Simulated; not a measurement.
# Thermal expansion of NaF

Villiaumite (NaF) in the cubic space group Fm3̄m, a = 4.629 Å. Computed with PBEsol phonons in the quasi-harmonic approximation.

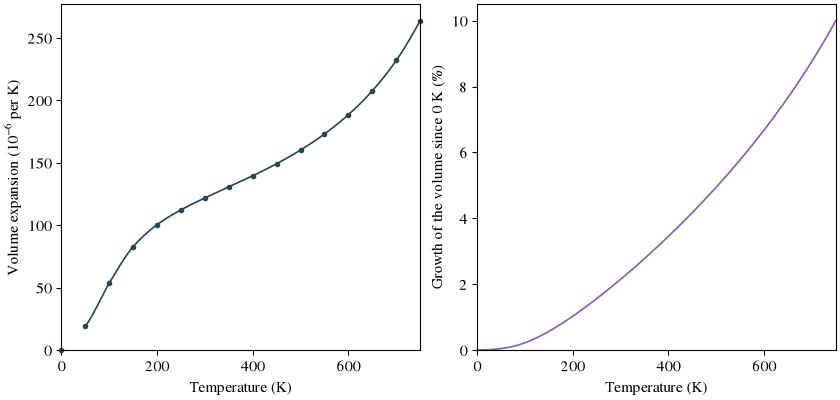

At 300 K the volume grows by 121.8 × 10⁻⁶ per kelvin, which is 40.6 × 10⁻⁶ for a length. From 0 to 750 K the volume grows by 10.00 % in all. These are quasi-harmonic values: phonons at several volumes, no other anharmonic effects.

Measured cost of this study's runs, whether or not they are used above (unnamed code, PBEsol, NaF, 2 atoms), all on 8 threads of Arm Neoverse V2, shared host:

| run | k-mesh | cutoff | q-mesh | runs | wall time |
| --- | --- | --- | --- | --- | --- |
| SCF | 6×6×6 | 420 eV | – | 1 | 0.22 s |
| cell relaxation | 8×8×8 | 420 eV | – | 2 | 0.72 to 0.78 s each |
| cell relaxation | 8×8×8 | 550 eV | – | 1 | 0.49 s |
| DFPT phonons and thermal expansion | 8×8×8 | 550 eV | 4×4×4 | 1 | 3.4 min |
